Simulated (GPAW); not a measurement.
# The S K absorption edge of TaS₂ beside the emission into the same level

TaS₂ (space group R3̄m, No. 166), a = 3.320 Å and c = 18.290 Å. Nearest to the absorbing atom are three Ta at 2.45 Å. The S K edge was computed with LDA in GPAW, from dipole transitions into the empty bands. The core level stays filled, so the final states are those of the ground state. The lines are broadened by a Gaussian of 0.9 eV full width that widens to 3.5 eV at 25 eV.

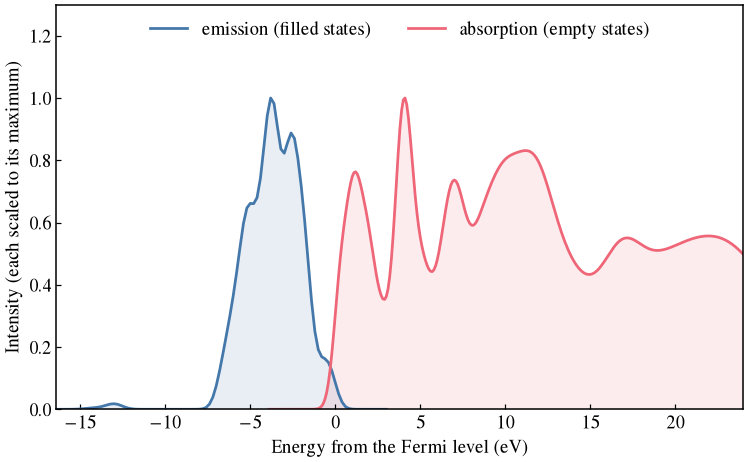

The emission is strongest 3.7 eV below the Fermi level, the absorption 4.1 eV above it. There is no gap on the mesh used, so the filled and empty parts meet. Both parts show the p character at the S atom: emission that of the filled bands, absorption that of the empty ones. Such bands belong to the neighbours as well. The missing core hole would change the absorption, in the first few eV most of all. This is not the usual form of TaS₂, which has the space group P6₃/mmc.

Measured cost of the runs behind these results (GPAW, LDA, TaS2, 3 atoms, cutoff 430 eV), all on 4 MPI ranks of Arm Neoverse V2, shared host:

| run | k-mesh | spectrum's k-mesh | empty bands | wall time |
| --- | --- | --- | --- | --- |
| SCF | 9×9×9 | – | – | 39 s |
| core-level spectrum | 12×12×12 | 11×11×11 | 43 | 7.9 min |
